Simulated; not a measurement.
# SiC (P6_3mc): Nb_Si, q = +1, part 2 of 2

Aim: the structure, spin and electronic states of Nb_Si in SiC (P6_3mc) with charge +1. The model is a cell of 108 host atoms with 1 Si taken out and 1 Nb put in.

Plane-wave PAW DFT, r2SCAN; relaxation and single points of a defect supercell at fixed charge in a uniform background.

So far: The structure; Relaxing the atoms, r2SCAN.

**3. Levels and charges at this geometry**

Level of this step: plane-wave PAW DFT, r2SCAN; single point of a charged defect supercell on the structure relaxed with r2SCAN; PAW set soft_1.

The relaxed structure is kept and the sampling changed to a 2×2×2 shifted mesh. This run also reports how far each state near the gap is spread, and the spin density at the nuclei.

The sampling is now a 2×2×2 shifted mesh.

File qp1_M2.point/input.yaml:

```yaml
crystal:
  checkpoint: "../qp1_M2.relax.run"
  host: checkpoint
total_charge: 1
basis:
  ecutwfc: 500
  xc_grid: 2
hamiltonian:
  xc: r2scan
  pseudopotentials: { kind: paw, paw: { folder: soft_1 } }
kpoints:
  mp_grid: { grid: [2, 2, 2], shift: [0.5, 0.5, 0.5] }
magnetization:
  spin_polarized: true
  initial_magnetization: 2
  spin_locking: { lock_magnetization: hard }
scf:
  occupations: { method: fermi_dirac, width: 0.01 }
  max_iter: 100
output:
  forces: true
  eigenvalues: true
  charged_corrections:
    epsilon: [7.09, 7.09, 7.35]
    static_epsilon: [10.43, 10.43, 10.95]
    defect_position: [0.666667, 0.666667, 0.499722]
  eigenstates: { localisation: true }
  populations: true
  efg: {}
  band_densities: [{ bands: [v1, v1] }, { bands: [c1, c1] }]
  write_density: true
  write_potential: true
  volumetric_format: npy
checkpoint:
  read: "../qp1_M2.relax.run"
  write: "../qp1_M2.point.run"
  compress: false
  write_wavefunctions: false
  write_every: 100000
```

On the command line:

```sh
$ dft run input.yaml --threads 4 --pin off --max-ram 15073MiB --backend cpu --events-out ev --progress --plain --runs-dir out
```

Numbers of over 12 decimals in the logs are rounded to 6 here.

The program printed:

```text
[...]
crystal.checkpoint: the structure is that of <dir>, a `relax` run, at its step 7: its result, under r2scan at a charge of 1 e; 108 atoms read, 0 with a starting moment; crystal.structure_sha256 for this input is
Nb: output.efg is read without spin–orbit coupling, which moves field gradients at and beside such atoms by some per cent and up to a factor of two; PAW files take it under magnetization.noncollinear and magnetization.spin_orbit
[...]
Crystal: 108 atoms, lattice volume = 1116.095 Å³
Basis set: ecut = 500 eV, 28399 PW (Γ), exchange–correlation on 144×144×240 points (8 copies of the dense FFT grid, shifted against one another)
Bands: 329, of which v1, the nominal top of the filled ones, is band 220 counted from 1 (219 counted from 0)
Symmetry: 1 space group operations
[...]
k-points: 4 of 8 (time reversal used)
[...]
Stability of the state it starts from, as read at its close in the collinear treatment: not read, because the mixer in use, unlike msr1, does not test its closes by its own steps (another_mixer); its run was given moments
Starting moments: Σ|m| = 2 μB on 108 of 108 sites; this step starts from the density that it was given
[...]
SCF iter   1: F=—  HF=-52062.382064 eV  |F-HF|=—  |Δ(HF+E_count)|=         —  Δρ=1.56e-3 (↑1.54e-3 ↓1.56e-3)  dr2=9.91e-2  dr2_τ=1.16e-3  dr2_m=4.77e-3  M=2.000 μB ∫|m|=2.183 μB  β_m=1.20  ethr=2.33e-5  ⟨swp⟩=8.5  Hψ=19281  notcnv=0  defer=1
[...]
spin=Collinear: Kerker preconditioning applied to the charge; magnetization (m = ρ↑ − ρ↓) channel mixes plain (no charge-response kernel on spin).
SCF iter   2: F=—  HF=-52062.390033 eV  |F-HF|=—  |Δ(HF+E_count)|=   7.97e-3  Δρ=1.05e-3 (↑1.05e-3 ↓1.03e-3)  dr2=6.18e-2  dr2_τ=1.02e-4  dr2_m=7.00e-5  M=2.000 μB ∫|m|=2.189 μB  β_m=1.20  ethr=2.25e-5  ⟨swp⟩=3.2  Hψ=5009  notcnv=0  defer=1  κ⁻¹=1.0e0(r=1)
[...]
SCF iter  16: F=-52062.388857 eV  HF=-52062.388857 eV  |F-HF|=5.75e-10  |Δ(HF+E_count)|=   1.94e-8  Δρ=4.16e-7 (↑4.16e-7 ↓3.03e-7)  dr2=3.65e-9  dr2_τ=3.68e-11  dr2_m=1.78e-10  M=2.000 μB ∫|m|=2.184 μB  ethr=3.93e-12  ⟨swp⟩=9.4  Hψ=15259  notcnv=0
SCF 1 converged in 16 iterations: F = -52062.388857 eV  dr2 = 3.65e-9
[...]
this state was not tested for a lower state beside it, because the mixer in use, unlike msr1, does not test its closes by its own steps (another_mixer; see scf.mixing.algorithm and scf.lower_state_search)
SCF converged after 16 iterations
Magnetization: 2.0000 μB (221.0000 up, 219.0000 down)
Absolute magnetization: 2.1897 μB (∫|ρ↑−ρ↓|, with the PAW one-centre terms)
[...]
Per-site moments (μB) at R_I (Å): [(0.000649113, 0.775689), (0.000443709, 0.775579), (0.00118084, 0.776110), [... 105 left out ...]
Free energy (F): -52062.388857 eV
[...]
Internal energy: -52062.383334 eV  (E = F + TS)
E sigma→0 (E₀):  -52062.386095 eV
Entropy (-TS):   -0.005522 eV (-0.051 meV/atom)
Fermi energy:    10.453019 (↑ 11.690106, ↓ 9.326387) eV
[...]
--- Forces (eV/Å), atoms counted from 1 ---
  atom   1  Si    -0.03115594     0.00386394    -0.05440913
  atom   2  Si     0.01167674    -0.00908231    -0.00189644
  [... 2 atoms left out ...]
  atom   5  Si    -0.00132175    -0.13847637    -0.00616752
  [... 23 atoms left out ...]
  atom  29  Si     0.07362568     0.01667303    -0.04195791
  [... 23 atoms left out ...]
  atom  53  Si     0.07462259     0.04081836    -0.02471181
  [... 5 atoms left out ...]
  atom  59  C     -0.28596436    -0.06948879    -0.19426793
  [... 3 atoms left out ...]
  atom  63  Si    -0.01749808     0.02969619    -0.05185457
  [... 7 atoms left out ...]
  atom  71  C     -0.12312636     0.07209327    -0.01380878
  [... 17 atoms left out ...]
  atom  89  Si     0.06454656    -0.08133543    -0.03830823
  [... 11 atoms left out ...]
  atom 101  Nb     0.35313372    -0.19293644     0.30762276
  [... 2 atoms left out ...]
  atom 104  C      0.05418411    -0.02329908    -0.01615245
  [... 2 atoms left out ...]
  atom 107  C     -0.08335934     0.30105555    -0.14294194
  [... 1 atom left out ...]
  max |Σ_I F_I| component: 6.83e-2 eV/Å
--- PAW observables at the nuclei: V_zz in 10²¹ V/m², potentials from the cell's mean, atoms counted from 1 ---
  [... 8 lines on atoms farther from the defect left out ...]
  atom   5  Si V_zz =    -0.873481   η = 0.7519   by run symmetry: allowed
            electrostatic potential = -1361.581071 V   contact ρ = 12850.657884 e/Å³   contact ρ_s (e/Å³): all electrons -0.018709, valence -0.017491
  [... 46 lines on atoms farther from the defect left out ...]
  atom  29  Si V_zz =    -0.658793   η = 0.9046   by run symmetry: allowed
[...]
atom  53  Si V_zz =    -0.847634   η = 0.6607   by run symmetry: allowed
[...]
atom  59  C  V_zz =    -1.265936   η = 0.4618   by run symmetry: allowed
[...]
atom  63  Si V_zz =    -0.722033   η = 0.9026   by run symmetry: allowed
[...]
atom  71  C  V_zz =    -1.359035   η = 0.3133   by run symmetry: allowed
[...]
atom  89  Si V_zz =    +0.667268   η = 0.9991   by run symmetry: allowed
[...]
atom 101  Nb V_zz =    +8.190328   η = 0.6547   by run symmetry: allowed
[...]
atom 104  C  V_zz =    -1.455349   η = 0.2511   by run symmetry: allowed
[...]
atom 107  C  V_zz =    -1.278776   η = 0.4599   by run symmetry: allowed
[...]
F Makov-Payne    = n/a  (the rows are of the electrons' constant alone; dft place-levels tells what screens the charge)
[...]
--- Band table (eV; the first three rows and the last of 8) ---
[...]
[... further k-points left out ...]
--- Löwdin populations: 108 sites ---
  site symbol       q [e]    m [muB]
     0     Si      2.9258    -0.0031
     1     Si      2.9293    -0.0016
  [... 2 atoms left out ...]
     4     Si      2.9444     0.0017
  [... 23 atoms left out ...]
    28     Si      2.9475     0.0164
  [... 23 atoms left out ...]
    52     Si      2.9447     0.0017
  [... 5 atoms left out ...]
    58      C      4.9188    -0.0067
  [... 3 atoms left out ...]
    62     Si      2.9397     0.0014
  [... 7 atoms left out ...]
    70      C      4.9156    -0.0021
  [... 17 atoms left out ...]
    88     Si      2.9480     0.0175
  [... 11 atoms left out ...]
   100     Nb     12.0746     0.8061
  [... 2 atoms left out ...]
   103      C      4.9249     0.0133
  [... 2 atoms left out ...]
   106      C      4.9171    -0.0065
  [... 1 atom left out ...]
  spilling = 0.009912 (of n_electrons = 440.000000)
--- Band densities, each state counted as filled ---
  window                                       electrons  max residual (eV)  cut levels
  bands: [v1, v1]                    1.000000 + 1.000000             2.4e-4           0
  bands: [c1, c1]                    1.000000 + 1.000000             4.5e-4           0
```

Elapsed: 15 min, on 4 threads of Arm Neoverse V1, shared host; peak memory 9.2 GiB; 57 min of CPU time.

The column dr2 measures how far the density is from self-consistency, as an energy; F and HF (Harris–Foulkes) agree once it is small.

Under r2SCAN at a 2×2×2 shifted mesh the largest force component on this structure is 0.35 eV/Å, so it isn't at rest in these settings.

States next to the filling edge at the first k-point, on the run's own zero (eigenstates.tsv). The participation number counts the atoms that a state is spread over, of 108; bands count from 0.

| spin | band | energy (eV) | occupation | participation | largest share on | share |
| --- | --- | --- | --- | --- | --- | --- |
| down | 214 | 8.935 | 1.00 | 32.0 | C71 | 0.10 |
| down | 215 | 8.981 | 1.00 | 61.6 | C104 | 0.04 |
| down | 216 | 9.095 | 1.00 | 74.4 | C47 | 0.03 |
| down | 217 | 9.129 | 1.00 | 52.4 | C104 | 0.06 |
| down | 218 | 9.161 | 1.00 | 75.2 | C9 | 0.02 |
| down | 219 | 9.316 | 0.74 | 79.0 | C58 | 0.02 |
| down | 220 | 12.254 | 0.00 | 57.6 | Nb101 | 0.08 |
| down | 221 | 12.325 | 0.00 | 70.5 | Nb101 | 0.07 |
| down | 222 | 12.462 | 0.00 | 10.0 | Nb101 | 0.30 |
| down | 223 | 12.554 | 0.00 | 35.2 | Nb101 | 0.14 |
| down | 224 | 12.777 | 0.00 | 35.0 | Nb101 | 0.14 |
| up | 215 | 8.951 | 1.00 | 63.3 | C104 | 0.04 |
| up | 216 | 9.050 | 1.00 | 76.9 | Nb101 | 0.03 |
| up | 217 | 9.088 | 1.00 | 54.3 | C104 | 0.05 |
| up | 218 | 9.133 | 1.00 | 76.3 | C93 | 0.02 |
| up | 219 | 9.277 | 1.00 | 79.9 | C58 | 0.02 |
| up | 220 | 11.562 | 1.00 | 3.6 | Nb101 | 0.52 |
| up | 221 | 12.163 | 0.00 | 5.4 | Nb101 | 0.42 |
| up | 222 | 12.193 | 0.00 | 34.8 | Nb101 | 0.13 |
| up | 223 | 12.326 | 0.00 | 53.9 | Nb101 | 0.10 |
| up | 224 | 12.677 | 0.00 | 64.7 | Nb101 | 0.08 |
| up | 225 | 12.701 | 0.00 | 58.4 | Nb101 | 0.08 |

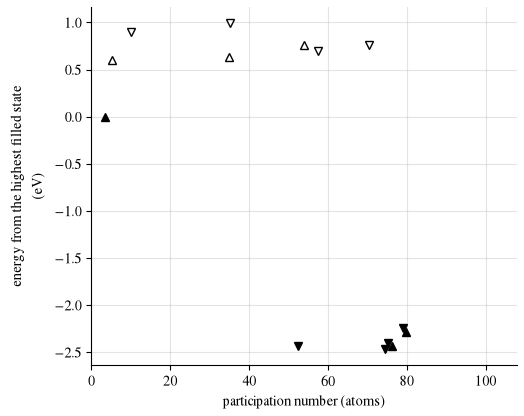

States next to the filling edge at the first k-point: energy against spread. Filled marks are occupied, open marks empty; triangles up and down are the spins.

Valence electrons by atom (Löwdin), nearest atoms first, with the excess over far atoms of the same element, which can also hold differences between inequivalent host sites (the log counts sites from 0):

| atom | distance from the centre (Å) | electrons | excess |
| --- | --- | --- | --- |
| Nb101 | 0.06 | 12.075 | - |
| C59 | 2.03 | 4.919 | -0.047 |
| C107 | 2.03 | 4.917 | -0.049 |
| C71 | 2.04 | 4.916 | -0.050 |
| C104 | 2.11 | 4.925 | -0.041 |
| Si53 | 3.09 | 2.945 | 0.010 |
| Si89 | 3.09 | 2.948 | 0.013 |
| Si29 | 3.09 | 2.948 | 0.013 |

The largest moments in the atoms' spheres: Nb101 0.37, C58 0.02, C106 0.02, C103 0.02, C60 0.02, C43 0.02 μB.

Contact couplings A = (2/3) μ0 ge μB gN μN ρs / (2S h), for each element's most abundant magnetic isotope:

| atom | isotope | distance from the centre (Å) | contact spin density (e/Å³) | A (MHz) |
| --- | --- | --- | --- | --- |
| Nb101 | 93Nb | 0.06 | -1.37 | -111.3 |
| Si99 | 29Si | 3.13 | 0.299 | -19.7 |
| Si89 | 29Si | 3.09 | 0.290 | -19.1 |
| Si51 | 29Si | 3.13 | 0.274 | -18.0 |
| Si77 | 29Si | 3.12 | 0.268 | -17.6 |
| Si29 | 29Si | 3.09 | 0.263 | -17.3 |
| Si65 | 29Si | 3.12 | 0.241 | -15.8 |
| C106 | 13C | 4.79 | 0.0803 | 6.7 |
| C58 | 13C | 4.79 | 0.0751 | 6.3 |
| C47 | 13C | 4.74 | 0.0721 | 6.0 |

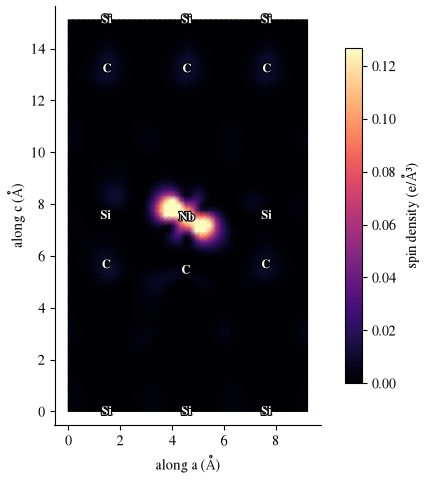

Spin density in the ac plane at fractional y = 0.667, through the centre, with atoms of Si and C and Nb within 0.45 Å of it.

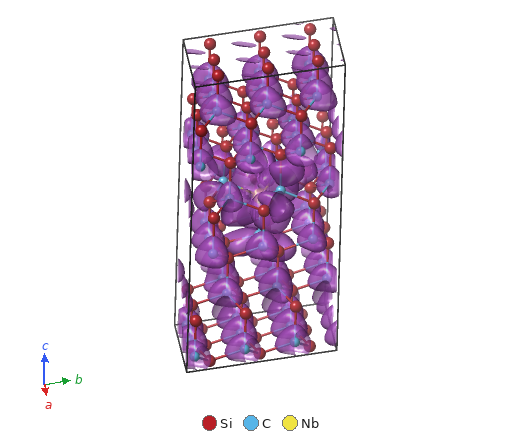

Surface of spin density = 0.0037 e/Å³, which holds about 70 % of the integral of its size.

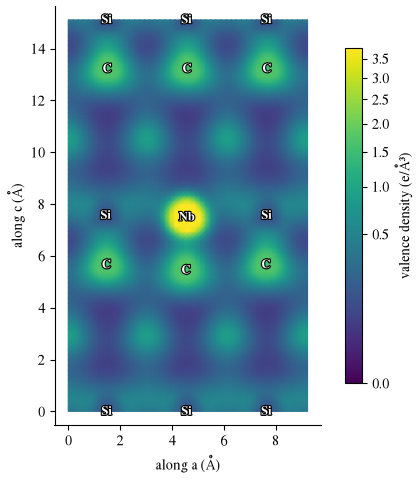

Valence density in the ac plane at fractional y = 0.667, through the centre, with atoms of Si and C and Nb within 0.45 Å of it. It is the smooth field of the valence electrons, not physical close to the nuclei. The colour scale is stretched toward low values.

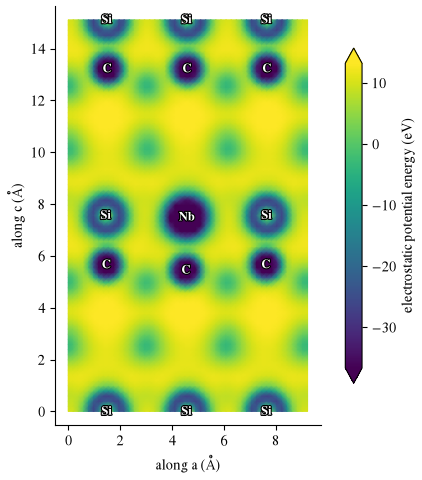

Electrostatic potential energy in the ac plane at fractional y = 0.667, through the centre, with atoms of Si and C and Nb within 0.45 Å of it. With pseudopotentials it is smooth inside the atoms' cores, unlike the true potential.

From the caveats of place-levels on the r2SCAN run of this state at a 2×2×2 shifted mesh, each cut to its opening words:

- charge +1 (2 μB): it parts from the run at its places by a charge that spreads by about 3.9 Å along one vector (1.4 Å or more is wide), by its potential at epsilon [7.09, 7.09, [...]
- charge +1 (2 μB): its alignment with the host at atomic sites is doubtful: the mean over the far sites moves by +0.1200 eV from their farther parts to their nearer, more than [...]
- charge +1 (2 μB): its sublattices stand up to 0.0172 Å off the host's, which by the two runs' forces adds about +0.01 eV to its energy against the host's, and moves the band [...]
- charge +1 (2 μB): its moments are held at its close (magnetization.spin_locking), by a field of 1.127 eV a Bohr magneton, and its energy and levels are of the state that this [...]
- charge +1 (2 μB): flagged: stability check not made

**4. Summary of results**

```yaml
charge: +1
total_moment: 2.00 μB, locked in the input
energy_over_the_lowest_state_of_this_charge_uncorrected: 2.22 eV
energy_gained_in_the_first_finished_relaxation_of_this_state_as_set_up: 5.26 eV, from the randomly displaced start
largest_displacement_from_the_ideal_sites: 0.22 Å
neighbours_of_nb101: C 2.05, C 2.05, C 2.06, C 2.06, Si 3.08, Si 3.08, Si 3.09, Si 3.09, Si 3.10, Si 3.10, Si 3.10, Si 3.11, Si 3.11 Å
move_of_nb101_off_its_site: 0.06 Å
states_at_the_filling_edge: filled in part
```

**Reading.** At charge +1 the cell relaxes by 5.26 eV from its start (a figure that depends in part on that start) in its first finished relaxation; after the last one (r2SCAN) atoms stand up to 0.22 Å from the ideal sites. place-levels (r2SCAN) holds charge +1 at 0 μB (lowest) and 2 μB (2.12 eV over the lowest), and puts (+1/0) at 1.84 eV above the valence top, with a gap of 2.37 eV. Another run of this charge, with another spin or start, lies 2.22 eV lower under r2SCAN at a 2×2×2 shifted mesh, so this is not the ground state. The energy fell by 5.257 eV from the randomly displaced start; against the sites as typed, C104 ends farthest off, by 0.22 Å. Under r2SCAN at a 2×2×2 shifted mesh, some levels at the filling edge are filled in part, under a smearing of 0.01 eV. What this leaves open: r2SCAN makes the gap too small and tends to spread out bound carriers; force components of up to 0.35 eV/Å remain in a run at the final settings.

[Logs are printed without paths, hosts, clocks, repeated set-up lines and the standing remarks that a program may print on its own settings, such as how far it seeks lower states.]

[Hosts, paths, dates, database ids (printed as entryN), source tags and the programs' standing remarks are cut or masked in the printed files.]

[A defect's name tells the site on which it was built; relaxed atoms can leave that site.]

[For some hosts the program warned that the k-mesh of the response run may be too coarse for force constants and the static dielectric constant; such warnings are not shown here.]
